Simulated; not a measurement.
# Charge states of N_F in K₂TiF₆

N on an F site (N_F) in K₂TiF₆ (P3̄m1), in a supercell of 54 atoms, by PBEsol. Formation energies are given with chemical potentials of the pure elements. For F that is the F-rich limit. Other conditions shift all charge states alike, by an amount that depends on the compounds of N too. Each straight piece belongs to one charge state, whose charge is the slope; dots mark the transition levels.

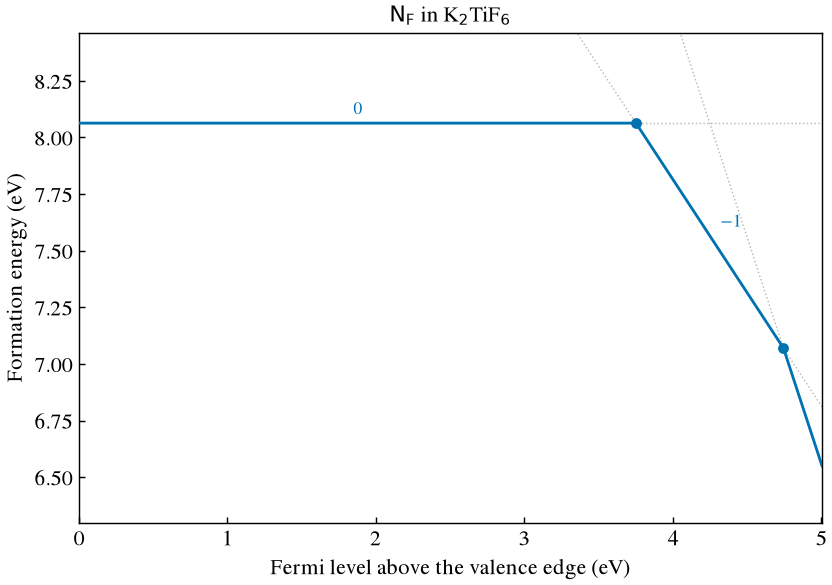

As the Fermi level rises through the gap, the lowest state goes 0 → −1 → −2. The transition levels are ε(0/−1) = 3.75 eV and ε(−1/−2) = 4.75 eV above the valence edge.

Charge states from 0 to −2 were run. The corrections for finite cell size reach 1.16 eV. The gap of 5.01 eV is that of PBEsol, which is as a rule too small; with a hybrid functional levels can move by an eV or more too. N is taken from the pure element. If one of its compounds is more stable under these conditions, the defect costs more, by the same amount in every charge state.

Unless a measurement is named, the values are calculated.

Measured cost of this study's runs, whether or not they are used above, all on 4 threads of Arm Neoverse V1, shared host:

| run | level | formula | atoms | charge | k-mesh | cutoff | runs | wall time |
| --- | --- | --- | --- | --- | --- | --- | --- | --- |
| relaxation of atoms | PBEsol | K12Ti6NF35 | 54 | -2 | 1×1×1 | 420 eV | 1 | 2.1 min |
| relaxation of atoms | PBEsol, spin-polarised | K12Ti6NF35 | 54 | -1 | 1×1×1 | 420 eV | 1 | 6.4 min |
| relaxation of atoms | PBEsol | K12Ti6NF35 | 54 | 0 | 1×1×1 | 420 eV | 1 | 5.5 min |
| relaxation of atoms | PBEsol, spin-polarised | K12Ti6NF35 | 54 | 0 | 1×1×1 | 420 eV | 1 | 2.4 min |
| relaxation of atoms | PBEsol, spin-polarised | K12Ti6NF35 | 54 | -2 | 1×1×1 | 420 eV | 1 | 19 min |
| relaxation of atoms | PBEsol | K2TiF6 | 27 | 0 | 1×1×2 | 420 eV | 1 | 5.4 s |
| SCF and bands | PBEsol | K2TiF6 | 9 | 0 | 6×6×6 | 420 eV | 2 | 10 s each |
| SCF, from a saved state | PBEsol | K12Ti6NF35 | 54 | -2 | 2×2×2 | 420 eV | 1 | 66 s |
| SCF, from a saved state | PBEsol | K12Ti6NF35 | 54 | 0 | 2×2×2 | 420 eV | 4 | 61 s to 2.3 min each |
| SCF and fields at the nuclei, from a saved state | PBEsol, spin-polarised | K12Ti6NF35 | 54 | -1 | 2×2×2 | 420 eV | 1 | 2.7 min |
| SCF and fields at the nuclei, from a saved state | PBEsol, spin-polarised | K12Ti6NF35 | 54 | 0 | 2×2×2 | 420 eV | 1 | 2.4 min |
| SCF and fields at the nuclei, from a saved state | PBEsol, spin-polarised | K12Ti6NF35 | 54 | -2 | 2×2×2 | 420 eV | 1 | 4.7 min |
| SCF | PBEsol | K2TiF6 | 27 | 0 | 2×2×4 | 420 eV | 1 | 11 s |
| place-levels (post-processing) | PBEsol | K12Ti6NF35 | 54 | 0 | – | – | 1 | 0.5 s |

Each time is that of one step. Some steps read the files of earlier runs, which need not all be listed here.
